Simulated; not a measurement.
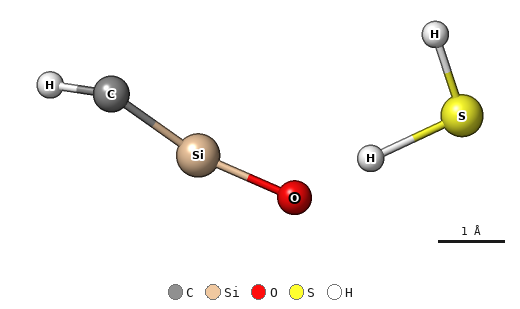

The input geometry (ball-and-stick view, seen at a tilt).

# Geometry relaxation, with input and output: CH3OSSi (charge −1)

- system: CH3OSSi, charge −1
- method: RKS PBE0-D4/def2-TZVPD

The input
```yaml
crystal:
  periodic: [false, false, false]
  atoms:
    - {symbol: C, position_ang: [-0.061466, 1.454175, 1.278069]}
    - {symbol: Si, position_ang: [0.069383, -0.176051, 0.883394]}
    - {symbol: O, position_ang: [0.790046, -1.435644, 0.182614]}
    - {symbol: S, position_ang: [0.492439, -2.306386, -2.552487]}
    - {symbol: H, position_ang: [-0.858912, 1.898300, 1.900646]}
    - {symbol: H, position_ang: [0.638765, -1.813488, -1.081084]}
    - {symbol: H, position_ang: [0.427245, -1.039935, -3.048067]}
basis:
  gaussian: {orbitals: def2-TZVPD}
total_charge: -1
hamiltonian: {xc: pbe0, dispersion: d4}
relax: {f_tol: 0.005, max_steps: 200}
```

Command:
```bash
dft run in.yaml --threads 2 --pin off --events-out ev --progress --plain --max-ram 4352MiB
```

Log
```
Functional definition: PBE0
  name "PBE0"
  cite "Adamo & Barone, J. Chem. Phys. 110, 6158 (1999) doi:10.1063/1.478522"
  cite "Perdew, Burke & Ernzerhof, Phys. Rev. Lett. 77, 3865 (1996) doi:10.1103/PhysRevLett.77.3865"
  parent pbe
  parameter a = 0.25
  parameter kappa = 0.804
  parameter beta = 0.06672455060314922
  exchange = (1 - a)*pbe_x(kappa = kappa, mu = beta*pi^2/3) + a*exact_x
  correlation = pbe_c(beta = beta)
1122 factors; their error is unknown
mean field evaluation 1: about -21826.9612 eV, gradient 5.7e1 eV
mean field evaluation 2: about -21788.1951 eV, gradient 1.0e2 eV
mean field evaluation 4: about -21835.5120 eV, gradient 1.8e1 eV
mean field evaluation 8: about -21836.0478 eV, gradient 1.8e-1 eV
mean field evaluation 16: about -21836.0855 eV, gradient 2.4e-3 eV
mean field -21836.08550972 eV, -802.4613414518 hartree, gradient 2.5e-5 eV, S^2 0.000000; 0 other end points of the search recorded, 0 dependent functions left out
the calculation of the forces begins
reference -21836.08555380 eV, -802.4613430719 hartree; 24, 24 occupied and 169, 169 virtual orbitals, 1122 factors
relax step   1: F+E_penalty+E_count = -21836.21822277 eV  Δ(F+E_penalty+E_count) = +0.000e0 eV  max|allowed force component| = 1.349e0 eV/Å  Δτ_max = 0.0000 Å  (33 SCF iters, accepted)
these checks for a lower state are left out or cut short: starts, cluster_reference, orbital_swaps, neighbouring_geometries, increment
1122 factors; their error is unknown
mean field -21836.13188232 eV, -802.4630456136 hartree, gradient 2.2e-5 eV, S^2 0.000000; 0 other end points of the search recorded, 0 dependent functions left out
[... from here on the field's lines of each further geometry are left out, up to the last ...]
relax step   2: F+E_penalty+E_count = -21836.26585590 eV  Δ(F+E_penalty+E_count) = -4.763e-2 eV  max|allowed force component| = 7.964e-1 eV/Å  Δτ_max = 0.0331 Å  (36 SCF iters, accepted)
relax step   3: F+E_penalty+E_count = -21836.28396019 eV  Δ(F+E_penalty+E_count) = -1.810e-2 eV  max|allowed force component| = 1.425e-1 eV/Å  Δτ_max = 0.0219 Å  (35 SCF iters, accepted)
relax step   4: F+E_penalty+E_count = -21836.28880612 eV  Δ(F+E_penalty+E_count) = -4.846e-3 eV  max|allowed force component| = 1.740e-1 eV/Å  Δτ_max = 0.0301 Å  (35 SCF iters, accepted)
relax step   5: F+E_penalty+E_count = -21836.29645489 eV  Δ(F+E_penalty+E_count) = -7.649e-3 eV  max|allowed force component| = 1.218e-1 eV/Å  Δτ_max = 0.0592 Å  (35 SCF iters, accepted)
relax step   6: F+E_penalty+E_count = -21836.28715462 eV  Δ(F+E_penalty+E_count) = +9.300e-3 eV  max|allowed force component| = 3.891e-1 eV/Å  Δτ_max = 0.0919 Å  (37 SCF iters, rejected (line search))
relax step   7: F+E_penalty+E_count = -21836.30178817 eV  Δ(F+E_penalty+E_count) = -5.333e-3 eV  max|allowed force component| = 6.460e-2 eV/Å  Δτ_max = 0.0459 Å  (35 SCF iters, accepted)
relax step   8: F+E_penalty+E_count = -21836.30351657 eV  Δ(F+E_penalty+E_count) = -1.728e-3 eV  max|allowed force component| = 1.179e-1 eV/Å  Δτ_max = 0.0916 Å  (35 SCF iters, accepted)
relax step   9: F+E_penalty+E_count = -21836.30414132 eV  Δ(F+E_penalty+E_count) = -6.248e-4 eV  max|allowed force component| = 6.705e-2 eV/Å  Δτ_max = 0.0465 Å  (34 SCF iters, accepted)
relax step  10: F+E_penalty+E_count = -21836.30475352 eV  Δ(F+E_penalty+E_count) = -6.122e-4 eV  max|allowed force component| = 3.575e-2 eV/Å  Δτ_max = 0.0238 Å  (36 SCF iters, accepted)
relax step  11: F+E_penalty+E_count = -21836.30489345 eV  Δ(F+E_penalty+E_count) = -1.399e-4 eV  max|allowed force component| = 1.974e-2 eV/Å  Δτ_max = 0.0143 Å  (35 SCF iters, accepted)
relax step  12: F+E_penalty+E_count = -21836.30454506 eV  Δ(F+E_penalty+E_count) = +3.484e-4 eV  max|allowed force component| = 1.061e-1 eV/Å  Δτ_max = 0.0323 Å  (35 SCF iters, rejected (line search))
relax step  13: F+E_penalty+E_count = -21836.30497074 eV  Δ(F+E_penalty+E_count) = -7.729e-5 eV  max|allowed force component| = 2.633e-3 eV/Å  Δτ_max = 0.0101 Å  (36 SCF iters, accepted)
the calculation of the forces begins
reference -21836.17394426 eV, -802.4645913614 hartree; 24, 24 occupied and 169, 169 virtual orbitals, 1122 factors
relax step  14: F+E_penalty+E_count = -21836.30498193 eV  Δ(F+E_penalty+E_count) = -1.120e-5 eV  max|allowed force component| = 4.887e-3 eV/Å  Δτ_max = 0.0103 Å  (35 SCF iters, accepted)
1122 factors; their error is unknown
mean field evaluation 128: about -21836.1739 eV, gradient 6.4e-4 eV
```

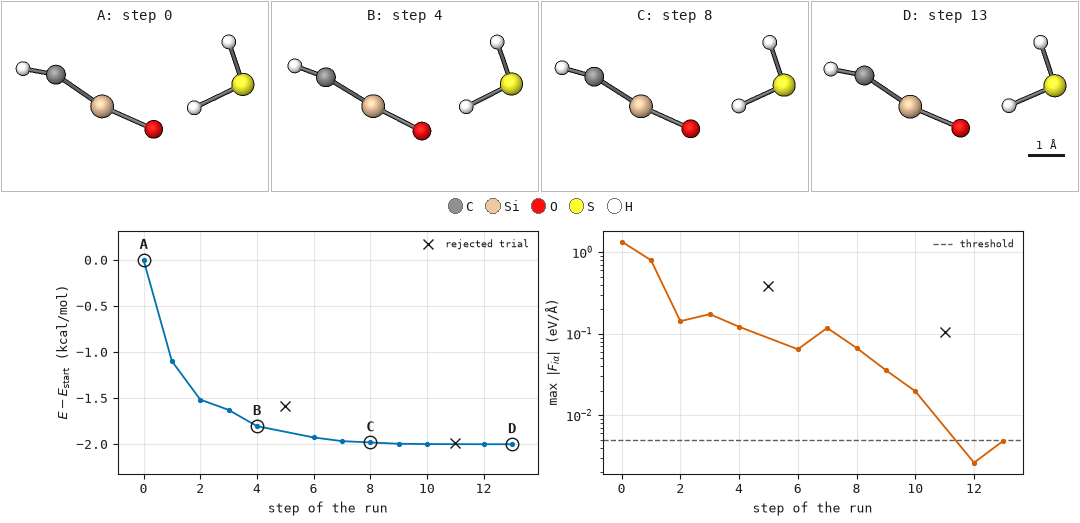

Frames of the relaxation (ball-and-stick view, seen on its broad side) above the curves, on which the letters mark them (the first geometry is step 0 here and step 1 in the log).

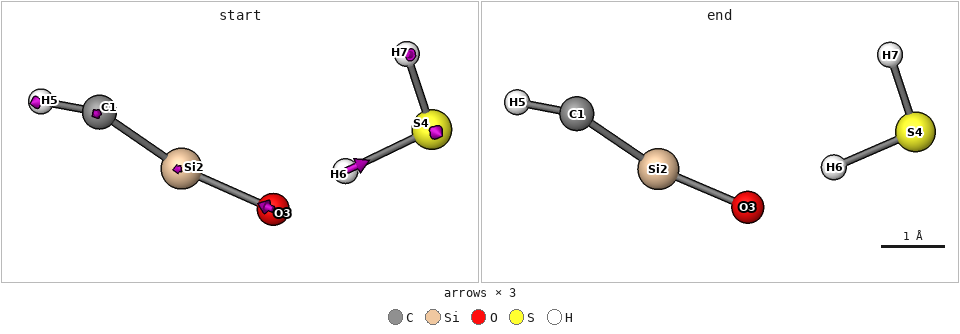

Before (left) and after (right) the relaxation, at one scale (ball-and-stick view, seen on its broad side). The pink arrows give the displacements, magnified 3 times. The energy falls by 2.00 kcal/mol in 13 geometry steps. The largest force component goes from 1.3 to 0.0049 eV/Å. The line search rejected the trial steps at points 5, 11 (counted from 0) and went back. H6 moves most after the best rigid fit: 0.15 Å. Largest moves by element: H 0.15 Å, S 0.11 Å, O 0.10 Å, C 0.06 Å, Si 0.05 Å. Among the contacts that change: S4–H6 1.559 → 1.436 Å, Si2–O3 1.612 → 1.558 Å, C1–Si2 1.682 → 1.656 Å, S4–H7 1.362 → 1.341 Å. Among the angles that change: Si2–C1–H5 125.3° → 130.2°, C1–Si2–O3 153.4° → 155.6°. (Atoms are counted from 1 in the order of the input.)

```
mean field -21836.17389925 eV, -802.4645897073 hartree, gradient 3.7e-5 eV, S^2 0.000000; 1 other end points of the search recorded, 0 dependent functions left out
the calculation of the forces begins
reference -21836.17394426 eV, -802.4645913614 hartree; 24, 24 occupied and 169, 169 virtual orbitals, 1122 factors
Total energy: -21836.30502694 eV, -802.4694085609 hartree
Atom 0 at    -0.087844     1.451784     1.327611 Å, force     0.002189     0.001370    -0.001110 eV/Å
Atom 1 at     0.066519    -0.147277     0.926831 Å, force    -0.001168    -0.002687    -0.000099 eV/Å
Atom 2 at     0.716513    -1.379083     0.229424 Å, force     0.000534     0.002370     0.000545 eV/Å
Atom 3 at     0.594015    -2.332268    -2.575882 Å, force    -0.000321     0.004887    -0.001128 eV/Å
Atom 4 at    -0.820520     1.948665     1.954620 Å, force    -0.001430     0.000533     0.001338 eV/Å
Atom 5 at     0.645018    -1.855056    -1.222969 Å, force     0.000173    -0.004410     0.003108 eV/Å
Atom 6 at     0.383800    -1.105794    -3.076549 Å, force     0.000022    -0.002061    -0.002654 eV/Å
Dipole moment:    -0.088664    -0.428110    -0.360688 e Å
```

Trajectory as extended XYZ (Å, eV, eV/Å), 14 frames, from step=1 to step=14
```
7
Properties=species:S:1:pos:R:3:forces:R:3 step=1 energy=-21836.21822
C    -0.0615    1.4542    1.2781   -0.3347  -0.5269   0.1335
Si    0.0694   -0.1761    0.8834    0.7017  -0.6725  -0.5884
O     0.7900   -1.4356    0.1826   -0.7743   1.3489   0.6468
S     0.4924   -2.3064   -2.5525   -0.0018   0.5485   0.0784
H    -0.8589    1.8983    1.9006    0.3999  -0.1960  -0.3124
H     0.6388   -1.8135   -1.0811   -0.0147  -0.0417  -0.1334
H     0.4272   -1.0399   -3.0481    0.0238  -0.4604   0.1755
7
Properties=species:S:1:pos:R:3:forces:R:3 step=2 energy=-21836.26586
C    -0.0567    1.4342    1.2704   -0.1550  -0.3554   0.0366
Si    0.0700   -0.1841    0.8734    0.4621  -0.4094  -0.3654
O     0.7869   -1.4245    0.1830   -0.4584   0.7964   0.4543
S     0.4885   -2.2890   -2.5326   -0.0056   0.2133   0.0152
H    -0.8511    1.8802    1.8741    0.1469  -0.0129  -0.1007
H     0.6359   -1.7996   -1.0756    0.0009  -0.0536  -0.1054
H     0.4240   -1.0363   -3.0296    0.0091  -0.1784   0.0655
7
Properties=species:S:1:pos:R:3:forces:R:3 step=3 energy=-21836.28396
C    -0.0589    1.4135    1.2638   -0.0885  -0.0844   0.0457
Si    0.0737   -0.1926    0.8665    0.0217   0.1425   0.0327
O     0.7826   -1.4089    0.1882    0.0292  -0.0697   0.0220
S     0.4839   -2.2775   -2.5215    0.0033  -0.0147   0.0514
H    -0.8430    1.8739    1.8597    0.0321   0.0593  -0.0111
H     0.6354   -1.7926   -1.0714    0.0028  -0.0570  -0.1381
H     0.4238   -1.0350   -3.0222   -0.0005   0.0239  -0.0027
7
Properties=species:S:1:pos:R:3:forces:R:3 step=4 energy=-21836.28881
C    -0.0600    1.4045    1.2832    0.0977  -0.1203  -0.0773
Si    0.0817   -0.1902    0.8605   -0.0288   0.1033   0.0795
O     0.7942   -1.4200    0.2136    0.0320  -0.0490  -0.0260
S     0.4802   -2.2736   -2.5200   -0.0031   0.1740  -0.0017
H    -0.8511    1.8877    1.8383   -0.1178   0.1167   0.0874
H     0.6367   -1.8036   -1.0895    0.0092  -0.0598  -0.1516
H     0.4157   -1.0238   -3.0231    0.0109  -0.1649   0.0896
7
Properties=species:S:1:pos:R:3:forces:R:3 step=5 energy=-21836.29645
C    -0.0590    1.3923    1.3283    0.0891   0.0227  -0.0321
Si    0.0929   -0.1813    0.8548   -0.0256  -0.0945   0.0488
O     0.8112   -1.4307    0.2515   -0.0263   0.1040   0.0031
S     0.4770   -2.2741   -2.5298    0.0009   0.1218  -0.0178
H    -0.8700    1.9214    1.8109   -0.0573   0.0233   0.0250
H     0.6408   -1.8281   -1.1433    0.0126  -0.0668  -0.0741
H     0.4045   -1.0185   -3.0094    0.0064  -0.1104   0.0470
7
Properties=species:S:1:pos:R:3:forces:R:3 step=6 energy=-21836.28716 accepted=F
C    -0.0506    1.3788    1.4140   -0.2459   0.3891   0.1692
Si    0.1024   -0.1628    0.8554   -0.0195  -0.2433  -0.0167
O     0.8287   -1.4312    0.3074   -0.0645   0.1736   0.0021
S     0.4797   -2.2820   -2.5563   -0.0171  -0.1329  -0.2430
H    -0.8986    1.9716    1.7737    0.3107  -0.2819  -0.1534
H     0.6492   -1.8687   -1.2253    0.0436   0.0311   0.2768
H     0.3866   -1.0247   -3.0058   -0.0073   0.0643  -0.0351
7
Properties=species:S:1:pos:R:3:forces:R:3 step=7 energy=-21836.30179
C    -0.0568    1.4080    1.3481   -0.0037  -0.0126  -0.0132
Si    0.0773   -0.1773    0.8887    0.0219   0.0646   0.0097
O     0.8025   -1.4004    0.2493   -0.0305  -0.0267   0.0025
S     0.5000   -2.2933   -2.5504   -0.0035  -0.0135  -0.0095
H    -0.8675    1.9376    1.8362   -0.0072  -0.0098   0.0191
H     0.6374   -1.8512   -1.1829    0.0223   0.0020  -0.0197
H     0.4047   -1.0425   -3.0259    0.0007  -0.0040   0.0110
7
Properties=species:S:1:pos:R:3:forces:R:3 step=8 energy=-21836.30352
C    -0.0845    1.4422    1.3108   -0.0186   0.0768   0.0385
Si    0.0712   -0.1521    0.8999    0.0575  -0.1179   0.0041
O     0.7573   -1.3883    0.2437   -0.0291   0.0244  -0.0218
S     0.5379   -2.3168   -2.5672    0.0109   0.0023   0.0037
H    -0.8359    1.9314    1.9219   -0.0064   0.0153  -0.0211
H     0.6463   -1.8676   -1.2075   -0.0131   0.0055   0.0030
H     0.4053   -1.0678   -3.0384   -0.0012  -0.0064  -0.0065
7
Properties=species:S:1:pos:R:3:forces:R:3 step=9 energy=-21836.30414
C    -0.0629    1.4388    1.3518   -0.0670  -0.0154   0.0288
Si    0.0665   -0.1536    0.9060    0.0251   0.0628   0.0068
O     0.7572   -1.3800    0.2378   -0.0190  -0.0116  -0.0053
S     0.5460   -2.3242   -2.5686    0.0021   0.0157   0.0052
H    -0.8519    1.9414    1.9063    0.0564  -0.0345  -0.0341
H     0.6430   -1.8585   -1.2135    0.0021  -0.0052   0.0017
H     0.3996   -1.0830   -3.0566    0.0003  -0.0118  -0.0031
7
Properties=species:S:1:pos:R:3:forces:R:3 step=10 energy=-21836.30475
C    -0.0750    1.4446    1.3367    0.0043  -0.0098  -0.0076
Si    0.0722   -0.1494    0.9124   -0.0294   0.0357   0.0257
O     0.7362   -1.3827    0.2324    0.0219  -0.0252  -0.0112
S     0.5670   -2.3250   -2.5710    0.0034  -0.0043  -0.0008
H    -0.8386    1.9416    1.9259    0.0034  -0.0004   0.0022
H     0.6444   -1.8598   -1.2130   -0.0036   0.0060  -0.0091
H     0.3913   -1.0885   -3.0603    0.0000  -0.0020   0.0007
7
Properties=species:S:1:pos:R:3:forces:R:3 step=11 energy=-21836.30489
C    -0.0805    1.4480    1.3316   -0.0024  -0.0005  -0.0011
Si    0.0687   -0.1497    0.9221    0.0125  -0.0177  -0.0197
O     0.7287   -1.3802    0.2305   -0.0080   0.0110   0.0169
S     0.5780   -2.3282   -2.5741    0.0020   0.0002  -0.0012
H    -0.8307    1.9451    1.9373   -0.0011   0.0051   0.0074
H     0.6451   -1.8593   -1.2181   -0.0032   0.0053  -0.0013
H     0.3883   -1.0948   -3.0661    0.0001  -0.0034  -0.0010
7
Properties=species:S:1:pos:R:3:forces:R:3 step=12 energy=-21836.30454 accepted=F
C    -0.0929    1.4559    1.3183   -0.1061   0.0975   0.1012
Si    0.0696   -0.1453    0.9306    0.0093  -0.0531  -0.0158
O     0.7121   -1.3791    0.2286   -0.0108   0.0252   0.0066
S     0.5985   -2.3344   -2.5776   -0.0046   0.0222   0.0116
H    -0.8173    1.9480    1.9665    0.1057  -0.0699  -0.0962
H     0.6420   -1.8558   -1.2242    0.0050  -0.0099  -0.0065
H     0.3856   -1.1083   -3.0792    0.0015  -0.0119  -0.0008
7
Properties=species:S:1:pos:R:3:forces:R:3 step=13 energy=-21836.30497
C    -0.0842    1.4497    1.3298    0.0002  -0.0016  -0.0009
Si    0.0676   -0.1484    0.9236    0.0001   0.0010   0.0005
O     0.7235   -1.3802    0.2315   -0.0007   0.0001  -0.0008
S     0.5855   -2.3299   -2.5748    0.0009   0.0000   0.0022
H    -0.8259    1.9470    1.9460    0.0001   0.0003   0.0010
H     0.6446   -1.8568   -1.2203   -0.0006   0.0012  -0.0026
H     0.3863   -1.1004   -3.0727    0.0001  -0.0009   0.0007
7
Properties=species:S:1:pos:R:3:forces:R:3 step=14 energy=-21836.30498
C    -0.0878    1.4518    1.3276    0.0022   0.0014  -0.0011
Si    0.0665   -0.1473    0.9268   -0.0012  -0.0027  -0.0001
O     0.7165   -1.3791    0.2294    0.0005   0.0024   0.0005
S     0.5940   -2.3323   -2.5759   -0.0003   0.0049  -0.0011
H    -0.8205    1.9487    1.9546   -0.0014   0.0005   0.0013
H     0.6450   -1.8551   -1.2230    0.0002  -0.0044   0.0031
H     0.3838   -1.1058   -3.0765    0.0000  -0.0021  -0.0027
```

Results in brief

| quantity | value |
| --- | --- |
| outcome | converged |
| total energy | −21836.3050 eV |
| mean-field energy | −21836.1739 eV |
| dispersion energy | −0.1311 eV |
| SCF solution under orbital rotations | stable |
| largest force (length of the vector) at the end | 0.005 eV/Å |
| hardware | 2 threads of Arm Neoverse V1, 23 GiB of memory available, shared host |
| wall time | 72 s (CPU time 2.3 min) |
| peak memory | 0.45 GiB |
